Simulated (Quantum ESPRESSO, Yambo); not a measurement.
# Excitons of AgBr (Bromargyrite) on ever denser meshes, part 4 of 4

Aim: the absorption spectrum of AgBr (Bromargyrite) with electron-hole interaction, and what each part of the kernel does.

Quantum ESPRESSO 7.5 and Yambo 5.3.0; PBE and many-body steps on it, plane waves. Known limits of the many-body steps: not at the basis limit; d shell near the gap, gap tends to lie low; no spin-orbit coupling; coarse k mesh; bindings not settled in the k mesh.

So far. Step 16 (Triplet (no exchange term)): The lowest triplet lies at 4.205 eV; without spin-orbit coupling triplets are dark, so no spectrum is read. Step 17 (Empty states on the mesh, 10×10×10 mesh, 29 bands): On this mesh the gap is 0.676 eV.

## 19. k mesh (10×10×10)

This step: Bethe-Salpeter equation on PBE with a scissors shift, plane waves, norm-conserving pseudopotentials.

File bse12.in:

```
optics
bss
bse
em1s
dipoles
rim_cut
RandQpts= 1000000
RandGvec= 1 RL
Chimod= "HARTREE"
BSKmod= "SEX"
BSEmod= "resonant"
BSSmod= "d"
BSENGexx= 20 Ry
BSENGBlk= 4 Ry
% BSEQptR
 1 | 1 |
%
% BSEBands
 16 | 19 |
%
% BEnRange
 0 | 7 | eV
%
% BDmRange
 0.1 | 0.1 | eV
%
BEnSteps= 141
% BLongDir
 1 | 0 | 0 |
%
% BndsRnXs
 10 | 29 |
%
NGsBlkXs= 4 Ry
% LongDrXs
 1 | 1 | 1 |
%
% KfnQP_E
 1.886 | 1.0 | 1.0 |
%
WRbsWF
FFTGvecs= 34 Ry
```

On the command line:

```bash
$ OMP_NUM_THREADS=1 mpirun -n 4 yambo -F bse12.in -J bse12 -C bse12 > bse12.log
```

Log:

```text
 Yambo, version 5.3.0

 [02] CORE Variables Setup
 =========================

  [... cell, symmetries and grids as in the set-up ...]

  [02.05] Energies & Occupations
  ==============================

  [X] === General ===
  [X] Electronic Temperature                        :  0.000000  0.000000 [eV K]
  [X] Bosonic    Temperature                        :  0.000000  0.000000 [eV K]
  [X] Finite Temperature mode                       : no
  [X] El. density                                   :  0.74786E+24 [cm-3]
[...]
[08.01.04] Independent Particles properties @q1
   ===============================================

   ==========================================================

   [BSE] Exchange components :   537
   [BSE] Correlation components :    65   385

    [08.01.05.01] Screened interaction header I/O
    =============================================

    [08.01.05.02] Main kernel loop
    ==============================

    [08.01.05.03] Wave-Function Phases
    ==================================

    [BSE] WF phases found       :  51.79521 [o/o]

   [08.01.06] BSE solver(s) @q1
   ============================

   [08.01.07] Diago Solver @q1
   ===========================

 [11] Game Over & Game summary
```

This step gave:

| Quantity | Value |
| --- | --- |
| transitions in the window | 3000 |
| direct gap of the transition levels | 4.430 eV |
| lowest state | 4.248 eV |
| first strong exciton (over a fiftieth of the strongest listed) | 4.248 eV |
| binding of the lowest state below the direct gap | 0.1824 eV |
| Coulomb term of one mesh cell | 0.1992 eV |

The binding is 0.92 times the screened Coulomb term of one mesh cell (0.20 eV), so it is not shown settled.

The lowest state lies at 4.248 eV, 0.182 eV under the direct gap.

The ε₂ has structure finer than the step of the table below, so its rows give means over 0.25 eV, whole bins alone (the curve runs from 0 to 7 eV). Peaks (eV: height): BSE 4.450: 5.54, 5.600: 13.4, 5.900: 10.7; no electron-hole interaction 6.250: 13.1, 6.650: 10.7.

Field along x; broadening 0.1 eV; transition window only. Limits: finite bands, cutoff and mesh; d shell near the gap, gap tends to lie low; no spin-orbit coupling; exciton not shown settled in the k mesh. Table of ε₂ by photon energy; means over each step:

```tsv
photon energy (eV)	BSE	no electron-hole interaction
0.25	0.0217	0.0171
0.50	0.0240	0.0187
0.75	0.0267	0.0205
1.00	0.0299	0.0226
1.25	0.0337	0.0251
1.50	0.0384	0.0280
1.75	0.0441	0.0316
2.00	0.0513	0.0358
2.25	0.0606	0.0410
2.50	0.0727	0.0475
2.75	0.0894	0.0558
3.00	0.113	0.0668
3.25	0.150	0.0819
3.50	0.212	0.104
3.75	0.343	0.139
4.00	0.801	0.209
4.25	2.77	0.451
4.50	4.63	1.18
4.75	3.99	2.30
5.00	6.37	2.07
5.25	6.50	3.51
5.50	11.3	3.92
5.75	10.2	6.58
6.00	8.49	8.41
6.25	5.04	11.6
6.50	3.81	9.44
6.75	2.03	8.62
```

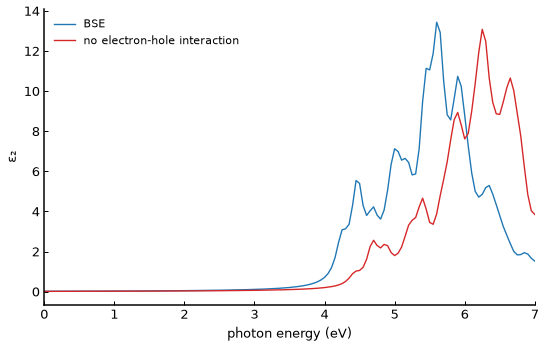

ε₂, plotted against photon energy.

## 20. Triplet (no exchange term)

bse13.in, as its differences from bse12.in of step 19:

```diff
@@ -12,3 +12,3 @@
 BSSmod= "d"
-BSENGexx= 20 Ry
+BSENGexx= 1 RL
 BSENGBlk= 4 Ry
```

On the command line:

```bash
$ OMP_NUM_THREADS=1 mpirun -n 4 yambo -F bse13.in -J bse13,bse12_W -C bse13 > bse13.log
```

Log:

```text
 Yambo, version 5.3.0

 [02] CORE Variables Setup
 =========================

  [... cell, symmetries and grids as in the set-up ...]

  [02.05] Energies & Occupations
  ==============================

  [X] === General ===
  [X] Electronic Temperature                        :  0.000000  0.000000 [eV K]
  [X] Bosonic    Temperature                        :  0.000000  0.000000 [eV K]
  [X] Finite Temperature mode                       : no
  [X] El. density                                   :  0.74786E+24 [cm-3]
[...]
[06] Dipoles
 ============

  [06.01] Setup: observables and procedures
  =========================================

  [WARNING] [r,Vnl^pseudo] included in position and velocity dipoles.

  [WARNING] In case H contains other non local terms, these are neglected

 [07] Static Dielectric Matrix
 =============================

    [08.01.05.02] Main kernel loop
    ==============================

    [08.01.05.03] Wave-Function Phases
    ==================================

    [BSE] WF phases found       :  51.79521 [o/o]

   [08.01.06] BSE solver(s) @q1
   ============================

   [08.01.07] Diago Solver @q1
   ===========================

 [11] Game Over & Game summary
```

The lowest triplet lies at 4.245 eV; without spin-orbit coupling triplets are dark, so no spectrum is read.

## 21. Empty states on the mesh, 12×12×12 mesh, 29 bands

This step: Quantum ESPRESSO 7.5; DFT, PBE, plane waves, norm-conserving pseudopotentials.

File pw.in:

```
&control
  calculation = 'nscf'
  prefix = 'x'
  outdir = 'o'
  pseudo_dir = 'pseudo'
/
&system
  ibrav = 0
  nat = 2
  ntyp = 2
  ecutwfc = 76.0
  nbnd = 29
  force_symmorphic = .true.
/
&electrons
  conv_thr = 1e-9
  electron_maxstep = 80
  diago_full_acc = .true.
  diago_thr_init = 5e-6
/
ATOMIC_SPECIES
  Ag 107.87 Ag.upf
  Br 79.904 Br.upf
CELL_PARAMETERS angstrom
  0.0000000000 2.8872500000 2.8872500000
  2.8872500000 0.0000000000 2.8872500000
  2.8872500000 2.8872500000 0.0000000000
ATOMIC_POSITIONS crystal
  Ag 0.0000000000 0.0000000000 0.0000000000
  Br 0.5000000000 0.5000000000 0.5000000000
K_POINTS automatic
  12 12 12 0 0 0
```

On the command line:

```bash
$ OMP_NUM_THREADS=1 mpirun -n 4 pw.x -nk 4 -in pw.in > pw.out
```

Log:

```text
[banner, memory and clock lines left out]
Program PWSCF v.7.5 starts

     Atomic positions and unit cell read from directory:
     o/x.save/

     Message from routine setup:
     using ibrav=0 with symmetry is DISCOURAGED, use correct ibrav instead

     G-vector sticks info

     bravais-lattice index     =            0
     lattice parameter (alat)  =       7.7161  a.u.
     unit-cell volume          =     324.8477 (a.u.)^3
     number of atoms/cell      =            2
     number of atomic types    =            2
     number of electrons       =        36.00
[...]
21.1269  21.1269  22.3738  22.3738  26.7093

          k = 0.0589 0.0589-0.0589 (  3650 PWs)   bands (ev):

[...]
20.8019  21.7064  23.3573  23.3573  27.1899

          k = 0.1179 0.1179-0.1179 (  3632 PWs)   bands (ev):

[...]
-44.2126  -5.4768   6.0307   6.1077   6.1077   6.7427   6.7427   7.1277
     8.2043   8.2043  11.3616  17.4621  18.5440  18.5440  20.3500  20.3500
    20.6125  23.1784  24.9307  24.9307  28.2158

          k = 0.1768 0.1768-0.1768 (  3647 PWs)   bands (ev):

     [... further k-points ...]

     highest occupied, lowest unoccupied level (ev):     9.3930   10.0695

     XML data file, pseudopotentials, collected wavefunctions
```

It took 7.9 s on 4 MPI ranks; peak memory 0.24 GiB; 31 s of CPU time.

This step gave:

- gap: 0.6765 eV
- k of the valence top: 0, 0, -0.5
- k of the conduction bottom: 0, 0, 0
- least direct gap: 2.544 eV
- k points computed: 72
- lowest point of the top converged band, above the valence top: 17.32 eV

On this mesh the gap is 0.676 eV.

## 22. Conversion and set-up

This step: Yambo 5.3.0; conversion and set-up on PBE, plane waves, norm-conserving pseudopotentials.

On the command line:

```bash
$ (cd o/x.save; p2y > p2y.log; mv SAVE ../..); yambo > setup.log
```

Log:

```text
 Yambo, version 5.3.0

 [02] CORE Variables Setup
 =========================

  [02.01] Unit cells
  ==================

  Cell kind             :  FCC
  Atoms in the cell     :  Ag  Br
  number of Ag atoms    :  1
  number of Br atoms    :  1

  List of atomic masses
  Mass of Ag    :  107.8700
  Mass of Br    :  79.90400

  List of atomic coordinates    : [cc]
  Ag1       :  0.000000  0.000000  0.000000  order 1
  Br1       :  5.456112  5.456112  5.456112  order 2

  Alat factors          :  5.456112  5.456112  5.456112 [a.u.]
  Direct lattice volume :  324.8477 [a.u.]
[...]
Q [ 2]         [rlu]: -0.26270E-17 -0.26270E-17  0.83333E-01
 Q [ 3]         [rlu]: -0.52541E-17 -0.52541E-17  0.16667
[...]
Q [ 8]         [rlu]: -0.47852E-17  0.83333E-01  0.83333E-01
 Q [ 9]         [rlu]:  0.43119E-17  0.83333E-01  0.16667
 Q [10]         [rlu]:  0.86237E-17  0.83333E-01  0.25000
     [... 38 further rows ...]
 Q [49]         [rlu]:  0.083333  0.250000  0.333333
 Q [50]         [rlu]:  0.083333  0.250000  0.416667

 Remaining 22 points informations can be written running with -fatlog

  [03.01] X indexes
  =================

   [03.01.01] Sigma indexes
   ========================

 [06] Game Over & Game summary
```

## 23. k mesh (12×12×12)

This step: Bethe-Salpeter equation on PBE with a scissors shift, plane waves, norm-conserving pseudopotentials.

bse15.in, as its differences from bse13.in of step 20:

```diff
@@ -12,3 +12,3 @@
 BSSmod= "d"
-BSENGexx= 1 RL
+BSENGexx= 20 Ry
 BSENGBlk= 4 Ry
```

On the command line:

```bash
$ OMP_NUM_THREADS=1 mpirun -n 4 yambo -F bse15.in -J bse15 -C bse15 > bse15.log
```

Log:

```text
 Yambo, version 5.3.0

 [02] CORE Variables Setup
 =========================

  [... cell, symmetries and grids as in the set-up ...]

  [02.05] Energies & Occupations
  ==============================

  [X] === General ===
  [X] Electronic Temperature                        :  0.000000  0.000000 [eV K]
  [X] Bosonic    Temperature                        :  0.000000  0.000000 [eV K]
  [X] Finite Temperature mode                       : no
  [X] El. density                                   :  0.74786E+24 [cm-3]
[...]
[08.01.04] Independent Particles properties @q1
   ===============================================

   ==========================================================

   [BSE] Exchange components :   537
   [BSE] Correlation components :    65   385

    [08.01.05.01] Screened interaction header I/O
    =============================================

    [08.01.05.02] Main kernel loop
    ==============================

    [08.01.05.03] Wave-Function Phases
    ==================================

    [BSE] WF phases found       :  56.75637 [o/o]

   [08.01.06] BSE solver(s) @q1
   ============================

   [08.01.07] Diago Solver @q1
   ===========================

 [11] Game Over & Game summary
```

Numbers from this step:

```
transitions in the window                                      : 5184
direct gap of the transition levels                            : 4.430 eV
lowest state                                                   : 4.273 eV
first strong exciton (over a fiftieth of the strongest listed) : 4.273 eV
binding of the lowest state below the direct gap               : 0.1575 eV
Coulomb term of one mesh cell                                  : 0.1661 eV
```

The binding is 0.95 times the screened Coulomb term of one mesh cell (0.17 eV), so it is not shown settled.

The lowest state lies at 4.273 eV, 0.158 eV under the direct gap.

## 24. Triplet (no exchange term)

bse16.in, as its differences from bse15.in of step 23:

```diff
@@ -12,3 +12,3 @@
 BSSmod= "d"
-BSENGexx= 20 Ry
+BSENGexx= 1 RL
 BSENGBlk= 4 Ry
```

On the command line:

```bash
$ OMP_NUM_THREADS=1 mpirun -n 4 yambo -F bse16.in -J bse16,bse15_W -C bse16 > bse16.log
```

Log:

```text
 Yambo, version 5.3.0

 [02] CORE Variables Setup
 =========================

  [... cell, symmetries and grids as in the set-up ...]

  [02.05] Energies & Occupations
  ==============================

  [X] === General ===
  [X] Electronic Temperature                        :  0.000000  0.000000 [eV K]
  [X] Bosonic    Temperature                        :  0.000000  0.000000 [eV K]
  [X] Finite Temperature mode                       : no
  [X] El. density                                   :  0.74786E+24 [cm-3]
[...]
[06] Dipoles
 ============

  [06.01] Setup: observables and procedures
  =========================================

  [WARNING] [r,Vnl^pseudo] included in position and velocity dipoles.

  [WARNING] In case H contains other non local terms, these are neglected

 [07] Static Dielectric Matrix
 =============================

    [08.01.05.02] Main kernel loop
    ==============================

    [08.01.05.03] Wave-Function Phases
    ==================================

    [BSE] WF phases found       :  56.75637 [o/o]

   [08.01.06] BSE solver(s) @q1
   ============================

   [08.01.07] Diago Solver @q1
   ===========================

 [11] Game Over & Game summary
```

The lowest triplet lies at 4.270 eV; without spin-orbit coupling triplets are dark, so no spectrum is read.

## 25. Spectrum in a wider window

File bse17.in:

```
optics
bss
bse
em1s
dipoles
rim_cut
RandQpts= 1000000
RandGvec= 1 RL
Chimod= "HARTREE"
BSKmod= "SEX"
BSEmod= "resonant"
BSSmod= "h"
BSENGexx= 20 Ry
BSENGBlk= 4 Ry
% BSEQptR
 1 | 1 |
%
% BSEBands
 13 | 20 |
%
% BEnRange
 0 | 9 | eV
%
% BDmRange
 0.1 | 0.1 | eV
%
BEnSteps= 181
% BLongDir
 1 | 0 | 0 |
%
% BndsRnXs
 10 | 29 |
%
NGsBlkXs= 4 Ry
% LongDrXs
 1 | 1 | 1 |
%
% KfnQP_E
 1.886 | 1.0 | 1.0 |
%
BSHayTrs= -0.02
FFTGvecs= 34 Ry
```

On the command line:

```bash
$ OMP_NUM_THREADS=1 mpirun -n 4 yambo -F bse17.in -J bse17,bse15_W -C bse17 > bse17.log
```

Log:

```text
 Yambo, version 5.3.0

 [02] CORE Variables Setup
 =========================

  [... cell, symmetries and grids as in the set-up ...]

  [02.05] Energies & Occupations
  ==============================

  [X] === General ===
  [X] Electronic Temperature                        :  0.000000  0.000000 [eV K]
  [X] Bosonic    Temperature                        :  0.000000  0.000000 [eV K]
  [X] Finite Temperature mode                       : no
  [X] El. density                                   :  0.74786E+24 [cm-3]
[...]
============================

   [08.01.07] Haydock Solver in the optics basis @q1 using the hermitian scheme
   ============================================================================

   Accuracy (requested)      : -0.020000 [o/o]

   [WARNING] [EPS_extend] Possible inaccuracy in the EPS prolungation

   [WARNING] [EPS_extend] Possible inaccuracy in the EPS prolungation

   [WARNING] [EPS_extend] Possible inaccuracy in the EPS prolungation

[...]
[WARNING] [EPS_extend] Possible inaccuracy in the EPS prolungation

   [WARNING] [EPS_extend] Possible inaccuracy in the EPS prolungation
   Iterations                :   85

 [11] Game Over & Game summary
```

Numbers from this step:

```yaml
transitions_in_the_window: 20736
direct_gap_of_the_transition_levels: 4.430 eV
```

The program warns that the window of bands cuts a degenerate level, which breaks the symmetry of states and spectrum.

## 26. The runs together

```tsv
run	mesh	transitions	broadening (eV)	direct gap (eV)	lowest state (eV)	binding (eV)	mesh cell's term (eV)	tallest peak (eV)	height
excitons	4×4×4	192	0.1	4.430	4.060	0.371	0.434	5.05	23.7
triplet (no exchange term)	4×4×4	192	0.1	4.430	4.043	0.387	0.434	-	-
k mesh (6×6×6)	6×6×6	648	0.1	4.430	4.148	0.283	0.324	5.70	15.3
triplet (no exchange term)	6×6×6	648	0.1	4.430	4.141	0.289	0.324	-	-
k mesh (8×8×8)	8×8×8	2560	0.1	4.430	4.209	0.221	0.248	5.65	14.1
triplet (no exchange term)	8×8×8	2560	0.1	4.430	4.205	0.225	0.248	-	-
k mesh (10×10×10)	10×10×10	3000	0.1	4.430	4.248	0.182	0.199	5.60	13.4
triplet (no exchange term)	10×10×10	3000	0.1	4.430	4.245	0.186	0.199	-	-
k mesh (12×12×12)	12×12×12	5184	0.1	4.430	4.273	0.158	0.166	5.60	13.7
triplet (no exchange term)	12×12×12	5184	0.1	4.430	4.270	0.161	0.166	-	-
spectrum in a wider window	12×12×12	20736	0.1	4.430	-	-	-	5.60	16.2
```

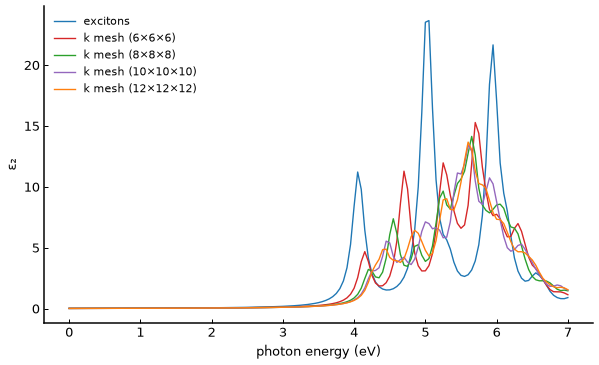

The spectra of the runs.

## 27. Results

```
excitons                   : lowest state 4.060 eV (not settled in the k mesh)
triplet (no exchange term) : lowest state 4.043 eV (not settled in the k mesh)
k mesh (6×6×6)             : lowest state 4.148 eV (not settled in the k mesh)
triplet (no exchange term) : lowest state 4.141 eV (not settled in the k mesh)
k mesh (8×8×8)             : lowest state 4.209 eV (not settled in the k mesh)
triplet (no exchange term) : lowest state 4.205 eV (not settled in the k mesh)
k mesh (10×10×10)          : lowest state 4.248 eV (not settled in the k mesh)
triplet (no exchange term) : lowest state 4.245 eV (not settled in the k mesh)
k mesh (12×12×12)          : lowest state 4.273 eV (not settled in the k mesh)
triplet (no exchange term) : lowest state 4.270 eV (not settled in the k mesh)
```

What this shows: On the 4×4×4 mesh the lowest exciton lies at 4.060 eV, 0.371 eV below the direct gap; one cell of the mesh carries a screened Coulomb term of 0.43 eV, so this binding is not shown settled. Between the two densest meshes the binding falls by 0.75 of the fall in the mesh cell's term (the screened Coulomb energy of a charge repeated on the supercell that the mesh stands for). The binding is still 0.9 times that term, so the mesh does not resolve the exciton and no limit can be drawn. Triplet (no exchange term), against «excitons (4×4×4)»: the lowest state moves by −0.016 eV (keys changed: BSENGexx). Triplets are dark. k mesh (6×6×6), against «excitons (4×4×4)»: the lowest state moves by +0.088 eV. Triplet (no exchange term), against «k mesh (6×6×6)»: the lowest state moves by −0.006 eV (keys changed: BSENGexx). Triplets are dark. k mesh (8×8×8), against «k mesh (6×6×6)»: the lowest state moves by +0.062 eV (keys changed: BSEBands, the mesh and the band window). Triplet (no exchange term), against «k mesh (8×8×8)»: the lowest state stays within 0.01 eV (keys changed: BSENGexx). Triplets are dark. k mesh (10×10×10), against «k mesh (8×8×8)»: the lowest state moves by +0.039 eV (keys changed: BSEBands, the mesh and the band window). Triplet (no exchange term), against «k mesh (10×10×10)»: the lowest state stays within 0.01 eV (keys changed: BSENGexx). Triplets are dark. k mesh (12×12×12), against «k mesh (10×10×10)»: the lowest state moves by +0.025 eV. Triplet (no exchange term), against «k mesh (12×12×12)»: the lowest state stays within 0.01 eV (keys changed: BSENGexx). Triplets are dark. A rigid shift treats all transitions alike. In the G0W0 table the openings from the upper filled bands to the empty bands at the same k run from +1.35 to +2.45 eV (median +1.69), where the shift is +1.89 eV, so peaks stand off by such differences. Lines within a few meV of each other can be one level split by numerical noise, or distinct levels. Screening is static and electronic alone, and only transitions inside the band window count. The 4×4×4 mesh is coarse for this cell, which bears on the long-range parts of exchange and screening. A d shell, filled or nearly so, lies near the gap. One-shot GW converges very slowly in bands there, not always from below, and on a semilocal start the gap tends to come out low; starts rich in exact exchange can overshoot instead. The many-body steps are scalar-relativistic: spin-orbit coupling is not in them.

[Paths, hosts, dates, memory and timing lines, banners, echoed tables and standing remarks are left out of the program output.]

[Logs are printed without paths, hosts, clocks, repeated set-up lines and the standing remarks that a program may print on its own settings, such as how far it seeks lower states.]

[Runs of the session that timed out or met a known fault of the program may be left out.]

[Hosts, paths, dates, database ids (printed as entryN), source tags and the programs' standing remarks are cut or masked in the printed files.]
